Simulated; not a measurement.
## Run report: AlGa₃N₄, field-gradient calculation

The run: field-gradient calculation of AlGa₃N₄ (P-43m, 8 atoms in the cell). Method and program: DFT, PBE, plane waves, PAW, no spin polarisation.

The structure derives from a Materials Project entry. Figures and captions count atoms from 1; the log counts them from 0 in places.

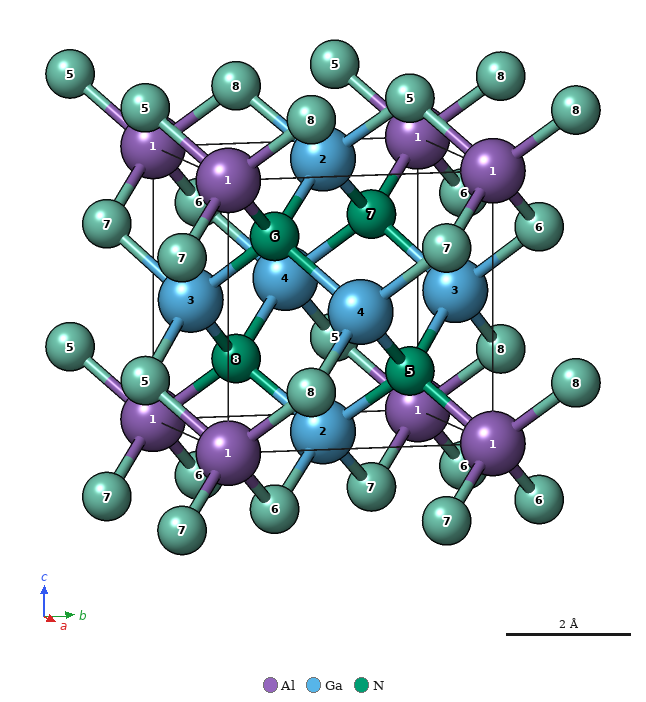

Figure 1. The structure as given in the input (ball-and-stick view of the cell of the calculation, seen slightly off an axis; neighbours outside the cell are drawn fainter; atoms are numbered from 1 in the order of the input).

Input:
```yaml
crystal:
  lattice:
    - [4.47168536, 0.0, 0.0]
    - [0.0, 4.47168536, 0.0]
    - [0.0, 0.0, 4.47168536]
  atoms:
    - { symbol: Al, position: [0.0, 0.0, 0.0] }
    - { symbol: Ga, position: [0.5, 0.5, 0.0] }
    - { symbol: Ga, position: [0.5, 0.0, 0.5] }
    - { symbol: Ga, position: [0.0, 0.5, 0.5] }
    - { symbol: "N", position: [0.75571442, 0.75571442, 0.24428558] }
    - { symbol: "N", position: [0.75571442, 0.24428558, 0.75571442] }
    - { symbol: "N", position: [0.24428558, 0.75571442, 0.75571442] }
    - { symbol: "N", position: [0.24428558, 0.24428558, 0.24428558] }
kpoints:
  mp_grid: { grid: [6, 6, 6] }
scf:
  occupations: { method: fermi_dirac, width: 0.02 }
  algorithm: direct_min
  convergence: { dr2_threshold: 1.0e-05 }
hamiltonian:
  xc: pbe
  pseudopotentials: { kind: paw, frozen_core: stored }
output:
  forces: true
  stress: true
  populations: true
  efg: { quadrupole_moments_barn: { Al: 0.1466, Ga: 0.107, "N": 0.02044 } }
```

Run on 1 thread of Intel Xeon @ 2.90GHz (Ice Lake), 64 GiB of memory available, shared host.

Command:
```bash
dft run input.yaml --threads 1 --pin off --max-ram 3072MiB --backend cpu --events-out ev --progress --plain --runs-dir out
```

What the program printed:
```
Warning: scf.convergence.dr2_threshold = 1e-5 eV is looser than this run's default, which is 1e-7 eV or tighter. The error in the forces grows as the threshold's square root, so leave the key out unless less accurate forces are enough
Warning: output.stress: scf.convergence.dr2_threshold = 1e-5 eV is looser than the 8e-10 eV advised for a printed stress (1e-10 eV for each atom of the cell: 8). What an SCF threshold leaves in a stress goes as its square root, and in the free energy as the threshold itself, and one threshold admits the most on a small cell: of the crystals measured, under no hybrid functional and no lock of the moments, on runs that ended without the residual-converged pass, on stresses that held no estimate of that error, the worst erred by over 100 MPa in a component at 1e-7 eV an atom and by under 5 at 1e-10. Set scf.convergence.dr2_threshold to 8e-10 eV or tighter. The threshold is an SCF's pass mark: one that does not reach it within its budget of iterations ends unconverged, or closes short of it on a stop that the run arms, and scf.convergence.dr2_threshold's page says what that costs each kind of run
Engine: dft, x86_64-unknown-linux-gnu
Pseudopotentials: kind: paw
Pseudopotential: Al, paw, valence charge 3, recommended cutoff 420 eV (normal), Al.paw
Pseudopotential: Ga, paw, valence charge 13, recommended cutoff 420 eV (normal), Ga.paw
Pseudopotential: N, paw, valence charge 5, recommended cutoff 420 eV (normal), N.paw
Functional definition: PBE
  parameter kappa = 0.804
  parameter beta = 0.06672455060314922
  exchange = pbe_x(kappa = kappa, mu = beta*pi^2/3)
  correlation = pbe_c(beta = beta)
Crystal: 8 atoms, lattice volume = 89.416 Å³
Basis set: ecut = 420 eV, 1743 PW (Γ), exchange–correlation on 60×60×60 points (8 copies of the dense FFT grid, shifted against one another)
Bands: 39, of which v1, the nominal top of the filled ones, is band 31 counted from 1 (30 counted from 0)
Symmetry: 24 space group operations
Space group: P-43m (ITA 215), of the structure as read, at distance tolerance 4.5e-5 Å
k-points: 20 of 216 (time reversal used)
Non-local potential: Al, projectors of the file, l = 0: 2, l = 1: 2, l = 2: 1
Non-local potential: Ga, projectors of the file, l = 0: 2, l = 1: 2, l = 2: 3, l = 3: 1
Non-local potential: N, projectors of the file, l = 0: 2, l = 1: 2, l = 2: 1
PAW form: soft (Blöchl's): semilocal exchange-correlation on the pseudo side does not see the compensation charge
PAW one-centre angular grid: Al, 110 points (default); XC on 64 Gauss nodes
PAW one-centre angular grid: Ga, 590 points (default); XC on 64 Gauss nodes
PAW one-centre angular grid: N, 110 points (default); XC on 64 Gauss nodes
Initial density: superposition of atomic densities (neutral atoms: chi_scale 0, normalization atom), corrected by the library's trained network
Initial wavefunctions: pseudopotential atomic-orbital guess
Functional: x = pbe(κ = 0.804, μ = 0.2195149727645171), c = pbe(β = 0.06672455060314922)
SCF iter   1: F=—  HF=-13427.881769 eV  |F-HF|=—  |Δ(HF+E_count)|=         —  Δρ=1.03e-3  dr2=6.58e-4  ethr=1.77e-3  ⟨swp⟩=10.6  Hψ=3708  notcnv=0
preconditioner: auto → Resta (q_TF=auto, 2.567 Å⁻¹)  ε∞=4.6  [insulator: Δε(μ)=2.325 eV  Ē_g=16.189 eV  σ=0.020 eV  W_gap=1.00  n_scr=26 (ndim 8)  ℏωp=30.9 eV  f_vac=0.000  D(μ)=0.00/eV (n_scr^D=0)  ε∞_Penn≈4.6]
SCF iter   2: F=—  HF=-13427.883749 eV  |F-HF|=—  |Δ(HF+E_count)|=   1.98e-3  Δρ=7.96e-4  dr2=4.17e-4  ethr=1.06e-6  ⟨swp⟩=5.8  Hψ=2989  notcnv=0  defer=2
iter 3 solved again at ethr=4.01e-8 eV; its pass at ethr=6.72e-7 eV (dr2=2.49e-5 eV) is discarded
SCF iter   3: F=—  HF=-13427.883614 eV  |F-HF|=—  |Δ(HF+E_count)|=   1.35e-4  Δρ=1.93e-4  dr2=2.89e-5  ethr=4.01e-8  ⟨swp⟩=3.3  Hψ=3377  notcnv=0  defer=1
eigensolver tolerance schedule calibrated: the retry pair's looser diagonalisation under-reported the residual by θ = 0.14 (0.11/decade); ethr = c·dr2/N_el runs at the constant in force after the calibration composes with the one it found (an armed cap, an earlier calibration), c = 7.7e-2
SCF iter   4: F=-13427.883603 eV  HF=-13427.883603 eV  |F-HF|=1.92e-7  |Δ(HF+E_count)|=   1.09e-5  Δρ=1.04e-5  dr2=9.22e-8  ethr=3.61e-8  ⟨swp⟩=2.0  Hψ=1412  notcnv=0  defer=1
SCF 1 converged in 4 iterations: F = -13427.883603 eV  dr2 = 9.22e-8
  Residual-converged pass: ⟨swp⟩=3.0  Hψ=1840  notcnv=0  max |occ|·‖R‖ = 6.4e-5 eV (tolerance 6.7e-5 eV)  dr2=1.59e-7  dr2_onsite=1.21e-7  max |Δocc| = 0.0e0
  greatest PAW one-centre occupation: 0.995 electrons in one spin orbital (limit 2), on the Ga atom at site 1 (counted from 0), in its partial waves of l = 2
SCF converged after 4 iterations
Stability not checked: this state was not tested for a lower state beside it, because a direct minimisation reached the state, and no test of it is asked (direct_minimisation; see scf.lower_state_search)
Free energy (F): -13427.883603 eV
Harris-Foulkes:  -13427.883603 eV  (|F-HF|=1.92e-7)
Internal energy: -13427.883603 eV  (E = F + TS)
E sigma→0 (E₀):  -13427.883603 eV
Fermi energy:    10.170406 eV
--- Per-component energies (eV) ---
  E_band       = -13.290441
  E_kinetic    = 900.889636
  E_local      = -6511.015176  (includes V_loc(G=0)·N_el)
  E_nonlocal   = 1478.548597
  E_hartree    = 2981.893231
  E_xc         = -488.288341
  E_vxc        = -510.455355  (∫ρ·V_xc dr)
  E_paw        = -6956.055348  (= ΣΔE_a)
  E_vpaw       = -1335.065472  (= ΣTr[D̂ρ^β])
  E_aug_tail   = 0.000207  (compensation charges beyond the density's cutoff)
  E_ewald      = -4833.856408
  E_smearing   = -0.000000  (= −TS)
  E_closure    = 0.000000  (closes the sum)
  Σ components = -13427.883603   (vs F -13427.883603, Δ=0.00e0)
--- Forces (eV/Å), atoms counted from 1 ---
  atom   1  Al    -0.00000000     0.00000000     0.00000000
  atom   2  Ga    -0.00000000     0.00000000    -0.00000000
  atom   3  Ga    -0.00000000     0.00000000     0.00000000
  atom   4  Ga    -0.00000000     0.00000000     0.00000000
  atom   5  N      0.00304223     0.00304223    -0.00304223
  atom   6  N      0.00304223    -0.00304223     0.00304223
  atom   7  N     -0.00304223     0.00304223     0.00304223
  atom   8  N     -0.00304223    -0.00304223    -0.00304223
  max |Σ_I F_I| component: 1.34e-16 eV/Å
--- Stress (GPa, compression-positive) ---
        4.987824       0.000000       0.000000
        0.000000       4.987824      -0.000000
        0.000000       0.000000       4.987824
  P = ⅓ Tr σ = 4.9878 GPa (49.878 kbar)
--- PAW observables at the nuclei: V_zz in 10²¹ V/m², potentials from the cell's mean, atoms counted from 1 ---
  atom   1  Al V_zz =    -0.000000   η = 0.0000   by run symmetry: forbidden   C_q = -0.0000 MHz
            electrostatic potential = -1233.073206 V   contact ρ = none
  atom   2  Ga V_zz =    +1.035699   η = 0.0000   by run symmetry: allowed   C_q = +2.6796 MHz
            electrostatic potential = -4134.062246 V   contact ρ = none
  atom   3  Ga V_zz =    +1.035699   η = 0.0000   by run symmetry: allowed   C_q = +2.6796 MHz
            electrostatic potential = -4134.062246 V   contact ρ = none
  atom   4  Ga V_zz =    +1.035699   η = 0.0000   by run symmetry: allowed   C_q = +2.6796 MHz
            electrostatic potential = -4134.062246 V   contact ρ = none
  atom   5  N  V_zz =    -1.638984   η = 0.0000   by run symmetry: allowed   C_q = -0.8100 MHz
            electrostatic potential = -517.727782 V   contact ρ = none
  atom   6  N  V_zz =    -1.638984   η = 0.0000   by run symmetry: allowed   C_q = -0.8100 MHz
            electrostatic potential = -517.727782 V   contact ρ = none
  atom   7  N  V_zz =    -1.638984   η = 0.0000   by run symmetry: allowed   C_q = -0.8100 MHz
            electrostatic potential = -517.727782 V   contact ρ = none
  atom   8  N  V_zz =    -1.638984   η = 0.0000   by run symmetry: allowed   C_q = -0.8100 MHz
            electrostatic potential = -517.727782 V   contact ρ = none
--- Band table (eV; the first three rows and the last of 20) ---
  k-point 0: bands = ["-6.6680", "-5.4450", "-5.4450", "-5.4450", "-4.2028", "-4.1830", "-4.1830", "-4.1830", "-4.1021", "-4.1021", "-3.9732", "-3.9732", "-3.9732", "-3.9381", "-3.9381", "-3.8754", "-2.4903", "-2.4903", "-2.4903", "2.9905", "2.9905", "3.7384", "6.5472", "6.5472", "6.5472", "6.5633", "6.5633", "6.5633", "8.9911", "8.9911", "8.9911", "11.3196", "12.4626", "12.4626", "12.4626", "15.5101", "15.5101", "17.5350", "19.8410"]
  k-point 1: bands = ["-6.5587", "-5.4790", "-5.4465", "-5.4465", "-4.1988", "-4.1800", "-4.1800", "-4.1565", "-4.0971", "-4.0893", "-4.0030", "-4.0030", "-3.9721", "-3.9496", "-3.9379", "-3.8845", "-2.7727", "-2.4340", "-2.4340", "3.1059", "3.2755", "3.9302", "6.2586", "6.2862", "6.2862", "6.3312", "6.6936", "6.6936", "8.2718", "8.8080", "8.8080", "12.0658", "12.7703", "13.0410", "13.0410", "15.7227", "15.9878", "17.7990", "19.3135"]
  k-point 2: bands = ["-6.2668", "-5.6063", "-5.4496", "-5.4496", "-4.1682", "-4.1655", "-4.1655", "-4.1122", "-4.0670", "-4.0670", "-4.0655", "-4.0603", "-3.9668", "-3.9655", "-3.9384", "-3.9083", "-3.3430", "-2.3233", "-2.3233", "3.4046", "3.7166", "4.6129", "5.6197", "5.8275", "5.8275", "5.8764", "7.0765", "7.0804", "7.0804", "8.3195", "8.3195", "13.2482", "13.5253", "14.3564", "14.3564", "16.1815", "17.0249", "17.7606", "18.9430"]
  k-point 19: bands = ["-5.7843", "-5.5795", "-5.5795", "-5.5795", "-4.1916", "-4.1916", "-4.1916", "-4.1194", "-4.1194", "-4.0107", "-4.0107", "-4.0107", "-3.9076", "-3.9076", "-3.9076", "-3.0266", "-3.0266", "-3.0266", "-2.5592", "2.1461", "2.1461", "2.1461", "2.7398", "7.9900", "7.9900", "7.9900", "8.2662", "8.2662", "8.3279", "8.3279", "8.3279", "13.9716", "13.9716", "13.9716", "15.2361", "17.9921", "17.9921", "17.9921", "18.4181"]
--- Löwdin populations: 8 sites ---
  site symbol       q [e]
     0     Al      1.8853
     1     Ga     12.2532
     2     Ga     12.2532
     3     Ga     12.2532
     4      N      5.7976
     5      N      5.7976
     6      N      5.7976
     7      N      5.7976
  spilling = 0.002654 (of n_electrons = 62.000000)
```

File populations.tsv:
```
# site	symbol	l	j	q
# orbitals = lowdin
# n_electrons = 62.000000
# spilling = 0.002654
0	Al	0_3S	-	0.575615
0	Al	1_3P	-	1.309718
1	Ga	0_4S	-	0.824164
1	Ga	1_4P	-	1.450940
1	Ga	2_3D	-	9.978066
2	Ga	0_4S	-	0.824164
2	Ga	1_4P	-	1.450940
2	Ga	2_3D	-	9.978066
3	Ga	0_4S	-	0.824164
3	Ga	1_4P	-	1.450940
3	Ga	2_3D	-	9.978066
4	N	0_2S	-	1.407299
4	N	1_2P	-	4.390347
5	N	0_2S	-	1.407299
5	N	1_2P	-	4.390347
6	N	0_2S	-	1.407299
6	N	1_2P	-	4.390347
7	N	0_2S	-	1.407299
7	N	1_2P	-	4.390347
```

Results in brief:

| quantity | value |
| --- | --- |
| outcome | converged |
| space group (tolerance 0.01 Å) | P-43m (215) |
| electrons treated | 62 |
| free energy | −13427.8836 eV |
| Fermi energy | 10.170 eV |
| gap on the k-point mesh | 2.33 eV |
| pressure | 4.99 GPa |
| field gradient V_zz (10²¹ V/m²) | Al 0.0000, Ga 1.04, Ga 1.04, Ga 1.04, N −1.64, N −1.64, N −1.64, N −1.64 |
| largest force (length of the vector), held atoms and coordinates included | 0.005 eV/Å |
| wall time | 10 s |
| peak memory | 0.44 GiB |

Notes:

Settings chosen away from the usual ones: scf.algorithm = "direct_min", scf.convergence.dr2_threshold = 1e-05. These settings are looser than, or depart from, a standard set-up, so the numbers are not reference values for this system. The program warns: the SCF threshold is loose for the printed forces; the SCF threshold is looser than advised for the printed stress.
